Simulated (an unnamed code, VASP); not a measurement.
**Te2Au: VASP beside the unnamed code**

Aim: how closely do two programs agree when they are given the same cell, functional and k mesh?

Method: plane waves, with VASP 6.6.1 beside it; single point at PBEsol, in the unnamed code.

### Step 1. The structure

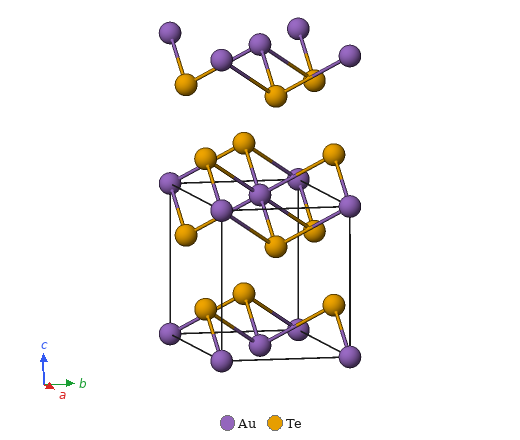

Start, viewed slightly off an axis; gold purple, tellurium orange. 1×1×2 cells are drawn. This picture shows the conventional cell, with its axes. Some periodic images of atoms are drawn too.

### Step 2. VASP: single point, PBEsol

A single point gives forces, pressure and levels at one fixed geometry, so differences don't come from the geometry; what else differs is listed under the comparison.

Lines of VASP's logs that name or quote its potential files are left out.

INCAR reads:

```
SYSTEM = Te2Au
PREC = Accurate
ENCUT = 400
EDIFF = 1E-05
NELM = 100
ISMEAR = 0
SIGMA = 0.05
LREAL = .FALSE.
ALGO = Normal
GGA = PS
NBANDS = 17
LASPH = .TRUE.
LORBIT = 11
LWAVE = .FALSE.
LCHARG = .FALSE.
KPAR = 4
```

POSCAR reads:

```
Te2Au
1.0
    3.5973500000     -2.2073000000      0.0000000000
    3.5973500000      2.2073000000      0.0000000000
   -0.0033627501      0.0000000000      5.0702988849
Au Te
1 2
Direct
    0.0000000000      0.0000000000      0.0000000000
    0.3106500000      0.3106500000      0.7116700000
    0.6893500000      0.6893500000      0.2883300000
```

KPOINTS reads:

```
Automatic mesh
0
Gamma
6 6 4
0 0 0
```

PAW data sets: Au and Te (PBE family, release 64).

Started as:

```
$ mpirun -np 4 vasp_std
```

Numbers of over 12 decimals in the logs are rounded to 6 here.

The program printed:

```text
[banner, memory and clock lines left out]
running    4 mpi-ranks, on    1 nodes
 distrk:  each k-point on    1 cores,    4 groups
 distr:  one band on    1 cores,    1 groups

 POSCAR found type information on POSCAR AuTe
 POSCAR found :  2 types and       3 ions
|                                                                             |
|               ----> ADVICE to this user running VASP <----                  |
|                                                                             |
|     You enforced a specific xc type in the INCAR file but a different       |
|     [... a line on the potential file left out ...]
|     I HOPE YOU KNOW WHAT YOU ARE DOING!                                     |
|                                                                             |

 LDA part: xc-table for (Slater+PW92), standard interpolation
 POSCAR, INCAR and KPOINTS ok, starting setup
 FFT: planning ... GRIDC
 FFT: planning ... GRID_SOFT
 FFT: planning ... GRID
 WAVECAR not read
 entering main loop
       N       E                     dE             d eps       ncg     rms          rms(c)
DAV:   1     0.932888097610E+02    0.93289E+02   -0.81360E+03  1614   0.899E+02
DAV:   2    -0.828735045940E+01   -0.10158E+03   -0.99204E+02  2061   0.184E+02
DAV:   3    -0.117655626432E+02   -0.34782E+01   -0.34594E+01  1803   0.354E+01
DAV:   4    -0.118137579258E+02   -0.48195E-01   -0.48182E-01  2269   0.448E+00
DAV:   5    -0.118143538986E+02   -0.59597E-03   -0.59597E-03  1947   0.375E-01    0.130E+01
DAV:   6    -0.112539914994E+02    0.56036E+00   -0.41973E+00  1654   0.193E+01    0.989E+00
DAV:   7    -0.111847774284E+02    0.69214E-01   -0.36781E-01  1647   0.623E+00    0.443E+00
DAV:   8    -0.111765133505E+02    0.82641E-02   -0.47582E-02  1731   0.127E+00    0.112E+00
DAV:   9    -0.111741062084E+02    0.24071E-02   -0.86677E-03  1808   0.933E-01    0.448E-01
DAV:  10    -0.111740419298E+02    0.64279E-04   -0.81835E-04  1836   0.178E-01    0.114E-01
DAV:  11    -0.111740057088E+02    0.36221E-04   -0.11913E-04  1886   0.978E-02    0.377E-02
DAV:  12    -0.111740041826E+02    0.15262E-05   -0.24564E-05  1171   0.389E-02
   1 F= -.11174004E+02 E0= -.11172030E+02  d E =-.394751E-02
```

OUTCAR, selected parts (step 2):

```text
ion  position               nearest neighbor table
   1  0.000  0.000  0.000-   2 2.67   3 2.67   3 2.98   3 2.98   2 2.98   2 2.98
   2  0.311  0.311  0.712-   1 2.67   1 2.98   1 2.98   3 3.20   3 3.20   3 3.47
   3  0.689  0.689  0.288-   1 2.67   1 2.98   1 2.98   2 3.20   2 3.20   2 3.47

  LATTYP: Found a base centered monoclinic cell.
 ALAT       =     7.1947000000
 B/A-ratio  =     0.6135905597
 C/A-ratio  =     0.7047270908
 COS(beta)  =    -0.0006632251

 Subroutine GETGRP returns: Found  4 space group operations
 (whereof  4 operations were pure point group operations)

The static configuration has the point symmetry C_2h.

 Found     47 irreducible k-points:

   k-points           NKPTS =     47   k-points in BZ     NKDIM =     47   number of bands    NBANDS=     17

   dimension x,y,z NGX =    28 NGY =   28 NGZ =   36
   dimension x,y,z NGXF=    56 NGYF=   56 NGZF=   72

   ENCUT  =  400.0 eV  29.40 Ry    5.42 a.u.   6.88  6.88  8.27*2*pi/ulx,y,z

   NELECT =      23.0000    total number of electrons

 k-points in reciprocal lattice and weights: Automatic mesh
   0.00000000  0.00000000  0.00000000       0.007
   0.16666667  0.00000000  0.00000000       0.028
   0.33333333  0.00000000  0.00000000       0.028
   0.50000000 -0.00000000  0.00000000       0.014
   0.16666667  0.16666667  0.00000000       0.014
   0.33333333  0.16666667  0.00000000       0.028
   0.50000000  0.16666667  0.00000000       0.028
  -0.33333333  0.16666667 -0.00000000       0.028
  -0.16666667  0.16666667  0.00000000       0.014
[...]
-0.33333333  0.33333333  0.50000000       0.014
   0.50000000  0.50000000  0.50000000       0.007

 average (electrostatic) potential at core
       1 -66.7031       2 -87.6211       3 -87.6211

 E-fermi :   7.1707

 k-point     1 :       0.0000    0.0000    0.0000
  band No.  band energies     occupation
    ...
      7       2.7803      2.00000
      8       3.6726      2.00000
      9       6.1451      2.00000
     10       6.1899      2.00000
     11       7.1676      1.06939
     12       7.2138      0.22261
     13       8.0042      0.00000
     14       9.7964      0.00000
     15      10.1034      0.00000
     16      11.8719      0.00000
    ...

 k-point     2 :       0.1667    0.0000    0.0000
  band No.  band energies     occupation
    ...
      7       2.7644      2.00000
      8       3.5105      2.00000
      9       4.7338      2.00000
     10       5.4974      2.00000
     11       6.0644      2.00000
     12       8.0609      0.00000
     13       8.5561      0.00000
     14      10.5305      0.00000
     15      10.8524      0.00000
     16      12.1025      0.00000
    ...

 k-point     3 :       0.3333    0.0000    0.0000
  band No.  band energies     occupation
    ...
      7       2.8397      2.00000
      8       3.1919      2.00000
      9       4.2348      2.00000
     10       4.4987      2.00000
     11       4.8238      2.00000
     12       7.2031      0.35956
     13       8.7059      0.00000
     14      10.9406      0.00000
     15      11.7905      0.00000
     16      13.0221      0.00000
    ...

  Total       -0.3771108     -2.1738438     -1.1077109      0.0000000      0.0000000     -0.6559963
  in kB       -7.5036392    -43.2545015    -22.0409046      0.0000000      0.0000000    -13.0528212
  external PRESSURE =     -24.2663484 kB  Pullay stress =       0.0000000 kB

  energy-cutoff  :      400.00
  volume of cell :       80.52
      direct lattice vectors                 reciprocal lattice vectors
     3.597350000 -2.207300000  0.000000000     0.138991202 -0.226521089  0.000092182
     3.597350000  2.207300000  0.000000000     0.138991202  0.226521089  0.000092182
    -0.003362750  0.000000000  5.070298885     0.000000000  0.000000000  0.197227032

 POSITION                                       TOTAL-FORCE (eV/Angst)
 -----------------------------------------------------------------------------------
      0.00000      0.00000      0.00000         0.000000      0.000000      0.000000
      2.23264      0.00000      3.60838         0.188789      0.000000     -0.084723
      4.95870      0.00000      1.46192        -0.188789      0.000000      0.084723
 -----------------------------------------------------------------------------------
    total drift:                               -0.000000      0.000000      0.000000

  FREE ENERGIE OF THE ION-ELECTRON SYSTEM (eV)
  ---------------------------------------------------
  free  energy   TOTEN  =       -11.1740041826 eV

  energy  without entropy=      -11.1700566772  energy(sigma->0) =      -11.17203043

 total charge
# of ion       s       p       d       tot
------------------------------------------
    1        0.613   0.373   8.679   9.665
    2        1.420   1.797   0.053   3.271
    3        1.420   1.797   0.053   3.271
--------------------------------------------------
tot          3.454   3.968   8.785  16.206

[... 3 further parts left out ...]
```

The run ends at a pressure of -2.43 GPa, with forces up to 0.21 eV/Å.

### Step 3. The unnamed code: single point, PBEsol

The unnamed code runs on its default PAW (the set named soft_2) files.

The same cell, functional, mesh and smearing now go to the unnamed code, which takes its cutoff from its data sets.

input.yaml reads:

```yaml
crystal:
  lattice:
    - [3.59735, -2.2073, 0.0]
    - [3.59735, 2.2073, 0.0]
    - [-0.0033627501, 0.0, 5.0702988849]
  atoms:
    - { symbol: Au, position: [0.0, 0.0, 0.0] }
    - { symbol: Te, position: [0.31065, 0.31065, 0.71167] }
    - { symbol: Te, position: [0.68935, 0.68935, 0.28833] }
hamiltonian:
  xc: pbesol
  pseudopotentials: { kind: paw }
kpoints:
  mp_grid: { grid: [6, 6, 4] }
scf:
  occupations: { method: gaussian, width: 0.05 }
  n_extra_bands: 4
output:
  forces: true
  stress: true
  eigenvalues: true
```

Started as:

```
$ dft run input.yaml --threads 2 --pin off --max-ram 4608MiB --backend cpu --events-out ev --progress --plain --runs-dir out
```

The program printed:

```text
scf.n_extra_bands = 4 over 26 filled bands (N_el = 51.0): the run solves 30 bands
Engine: dft, aarch64-unknown-linux-gnu
Pseudopotentials: kind: paw
Pseudopotential: Au, paw, valence charge 19, recommended cutoff 420 eV (normal), Au.paw
Pseudopotential: Te, paw, valence charge 16, recommended cutoff 420 eV (normal), Te.paw
Functional definition: PBEsol
  exchange = pbesol_x
  correlation = pbesol_c
Crystal: 3 atoms, lattice volume = 80.521 Å³
Basis set: ecut = 420 eV, 1559 PW (Γ), exchange–correlation on 60×60×72 points (8 copies of the dense FFT grid, shifted against one another)
Bands: 30, of which v1, the nominal top of the filled ones, is band 26 counted from 1 (25 counted from 0)
Symmetry: 4 space group operations
Space group: C2/m (ITA 12), of the structure as read, at distance tolerance 4.3e-5 Å
k-points: 47 of 144
Non-local potential: Au, projectors of the file, l = 0: 3, l = 1: 2, l = 2: 2, l = 3: 1
Non-local potential: Te, projectors of the file, l = 0: 2, l = 1: 2, l = 2: 2, l = 3: 2
PAW form: soft (Blöchl's): semilocal exchange-correlation on the pseudo side does not see the compensation charge
PAW frozen core: Au, regenerated for the run's functional, and the local potential with it (the file was generated under x = pbe(κ = 0.804, μ = 0.219515), c = pbe(β = 0.066725))
PAW frozen core: Te, regenerated for the run's functional, and the local potential with it (the file was generated under x = pbe(κ = 0.804, μ = 0.219515), c = pbe(β = 0.066725))
PAW one-centre angular grid: Au, 590 points (default); XC on 64 Gauss nodes
PAW one-centre angular grid: Te, 590 points (default); XC on 64 Gauss nodes
Initial density: superposition of atomic densities (neutral atoms: chi_scale 0, normalization atom), corrected by the library's trained network
Initial wavefunctions: pseudopotential atomic-orbital guess
Functional: x = pbesol(κ = 0.804, μ = 0.123457), c = pbesol(β = 0.046)
SCF iter   1: F=—  HF=-26810.313882 eV  |F-HF|=—  |Δ(HF+E_count)|=         —  Δρ=3.91e-3  dr2=1.34e-2  ethr=1.77e-3  ⟨swp⟩=6.6  Hψ=6063  notcnv=0
preconditioner: auto → LDOS  [metal: Δε(μ)=0.016 eV  Ē_g=8.606 eV  σ=0.050 eV  W_gap=0.18  n_scr=22 (ndim 8)  ℏωp=19.8 eV  f_vac=0.014  D(μ)=2.81/eV (n_scr^D=22)  β→1.0]
SCF iter   2: F=—  HF=-26810.310985 eV  |F-HF|=—  |Δ(HF+E_count)|=   2.90e-3  Δρ=1.94e-3  dr2=2.51e-3  ethr=2.63e-5  ⟨swp⟩=2.1  Hψ=3091  notcnv=0  defer=16
preconditioner: auto → Kerker (q_TF=auto, 2.528 Å⁻¹)  [metal: Δε(μ)=0.011 eV  Ē_g=8.629 eV  σ=0.050 eV  W_gap=0.12  n_scr=22 (ndim 8)  ℏωp=19.8 eV  f_vac=0.010  D(μ)=3.01/eV (n_scr^D=22)  β→0.5]
SCF iter   3: F=—  HF=-26810.309939 eV  |F-HF|=—  |Δ(HF+E_count)|=   1.05e-3  Δρ=5.55e-4  dr2=2.78e-4  ethr=4.92e-6  ⟨swp⟩=2.1  Hψ=2412  notcnv=0  defer=16
SCF iter   4: F=—  HF=-26810.309961 eV  |F-HF|=—  |Δ(HF+E_count)|=   2.26e-5  Δρ=1.41e-4  dr2=2.56e-5  ethr=5.44e-7  ⟨swp⟩=2.7  Hψ=2448  notcnv=0  defer=16
SCF iter   5: F=—  HF=-26810.309967 eV  |F-HF|=—  |Δ(HF+E_count)|=   5.24e-6  Δρ=4.08e-5  dr2=2.14e-6  ethr=5.01e-8  ⟨swp⟩=2.6  Hψ=2048  notcnv=0  defer=16
SCF iter   6: F=—  HF=-26810.309967 eV  |F-HF|=—  |Δ(HF+E_count)|=   5.73e-7  Δρ=1.57e-5  dr2=3.44e-7  ethr=4.20e-9  ⟨swp⟩=2.0  Hψ=1937  notcnv=0  defer=16
SCF iter   7: F=-26810.309967 eV  HF=-26810.309967 eV  |F-HF|=3.06e-8  |Δ(HF+E_count)|=   5.44e-9  Δρ=6.74e-6  dr2=6.18e-8  ethr=1.96e-10  ⟨swp⟩=7.3  Hψ=6138  notcnv=0
SCF 1 converged in 7 iterations: F = -26810.309967 eV  dr2 = 6.18e-8
  greatest PAW one-centre occupation: 1.001 electrons in one spin orbital (limit 2), on the Au atom at site 0 (counted from 0), in its partial waves of l = 0
SCF converged after 7 iterations
Free energy (F): -26810.309967 eV
Harris-Foulkes:  -26810.309967 eV  (|F-HF|=3.06e-8)
Internal energy: -26810.306285 eV  (E = F + TS)
E sigma→0 (E₀):  -26810.308126 eV
Entropy (-TS):   -0.003682 eV (-1.227 meV/atom)
Fermi energy:    11.901993 eV
--- Per-component energies (eV) ---
  E_band       = -814.416946
  E_kinetic    = 965.115321
  E_local      = -4727.514026  (includes V_loc(G=0)·N_el)
  E_nonlocal   = -539.748449
  E_hartree    = 2546.871769
  E_xc         = -473.285580
  E_vxc        = -482.868821  (∫ρ·V_xc dr)
  E_paw        = -18734.334061  (= ΣΔE_a)
  E_vpaw       = -1123.137416  (= ΣTr[D̂ρ^β])
  E_aug_tail   = 0.001049  (compensation charges beyond the density's cutoff)
  E_ewald      = -5848.471418
  E_core_change = 1.059109  (= ΣΔE_core)
  E_smearing   = -0.003682  (= −TS)
  E_closure    = 0.000000  (closes the sum)
  Σ components = -26810.309967   (vs F -26810.309967, Δ=0.00e0)
--- Forces (eV/Å), atoms counted from 1 ---
  atom   1  Au     0.00000000     0.00000000     0.00000000
  atom   2  Te     0.19294365     0.00000000    -0.08278840
  atom   3  Te    -0.19294365    -0.00000000     0.08278840
  max |Σ_I F_I| component: 1.39e-17 eV/Å
--- Stress (GPa, compression-positive) ---
       -0.690360      -0.000000      -1.307829
       -0.000000      -4.266886       0.000000
       -1.307829       0.000000      -2.147466
  P = ⅓ Tr σ = -2.3682 GPa (-23.682 kbar)
--- Band table (eV; the first three rows and the last of 47) ---
  k-point 0: bands = [... 22 lower, 10.8807, 10.9209, 11.8915, 11.9445, 12.7269, 14.5388, 14.8452, 16.6313]
  k-point 1: bands = [... 22 lower, 10.3195, 10.6872, 11.5106, 12.5332, 12.5834, 14.6537, 15.9360, 16.4137]
  k-point 2: bands = [... 22 lower, 9.8263, 9.9365, 10.5334, 13.0299, 13.0523, 15.8021, 16.2575, 16.2723]
  k-point 46: bands = [... 22 lower, 7.9892, 9.9552, 10.4919, 10.5100, 11.6105, 16.3876, 17.2671, 19.1868]
```

Elapsed: 5.8 s, on 2 threads of Arm Neoverse N1, shared host; peak memory 0.4 GiB.

The run ends at a pressure of -2.37 GPa, with forces up to 0.21 eV/Å.

### Step 4. Side by side

Known differences besides the PAW data sets themselves: the data sets hold 51 valence electrons in the unnamed code (default PAW (the set named soft_2) files) and 23 in VASP; the cutoff is 420 eV in the unnamed code and 400 eV in VASP; the unnamed code makes its cores anew for this functional, VASP keeps those of its PBE data sets. Total energies have different zeros and are not compared.

The two programs side by side:

| quantity | unnamed code | VASP | difference |
| --- | --- | --- | --- |
| pressure (GPa) | -2.37 | -2.43 | +0.06 |

Forces (eV/Å; atoms numbered as in POSCAR):

| atom | unnamed code x, y, z | VASP x, y, z |
| --- | --- | --- |
| Au1 | 0.000, 0.000, 0.000 | 0.000, 0.000, 0.000 |
| Te2 | 0.193, 0.000, -0.083 | 0.189, 0.000, -0.085 |
| Te3 | -0.193, 0.000, 0.083 | -0.189, 0.000, 0.085 |

The forces differ by 2.2 meV/Å r.m.s., which is 2.2 % of the r.m.s. force of 0.10 eV/Å (both taken over all components). The unnamed code's pressure holds a Pulay correction of 0.03 GPa; VASP's holds none.

### Step 5. Outcome

| Quantity | Value |
| --- | --- |
| r.m.s. force difference (single point, PBEsol) | 2.2 meV/Å |

In words: The r.m.s. force difference is 2.2 meV/Å (single point, PBEsol), within the 12 meV/Å picked in this series as the mark of a large difference. How closely two codes agree says nothing of how well the functional describes the real material.

[Lines on the potential files, build, host, timing and source positions are cut from VASP's logs without a mark.]

[Logs are printed without paths, hosts, clocks, repeated set-up lines and the standing remarks that a program may print on its own settings, such as how far it seeks lower states.]

[Hosts, paths, dates, database ids (printed as entryN), source tags and the programs' standing remarks are cut or masked in the printed files.]
